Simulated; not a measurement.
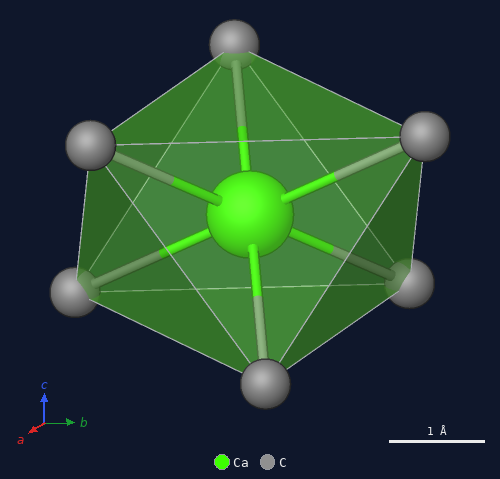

Coordination of Ca in CaC2 (R-3m). The shape measure S (0 to 100) is the computed least-squares distance from an ideal polyhedron; S = 0 means ideal. Source: coordinates from a relaxation (final pressure about 20 GPa) with DFT LDA, scalar-relativistic, plane waves, PAW.

Q: Name the coordination polyhedron and say how regular it is.

A: CaC6: a slightly distorted octahedron (coordination number 6, S = 0.84; next best trigonal prism, S = 16.6).

Q: Does the central atom sit at the centroid of its ligands?

A: Yes, to within 0.01 Å; the site symmetry is -3m.

Q: How long are the bonds?

A: 6 × Ca–C 2.36 Å. The next neighbour, not counted, lies at 3.16 Å.

Run time: the LDA cell relaxation behind this (3 atoms in its input) needed 14 s of wall time on one thread (processor not recorded). The program was a development build.
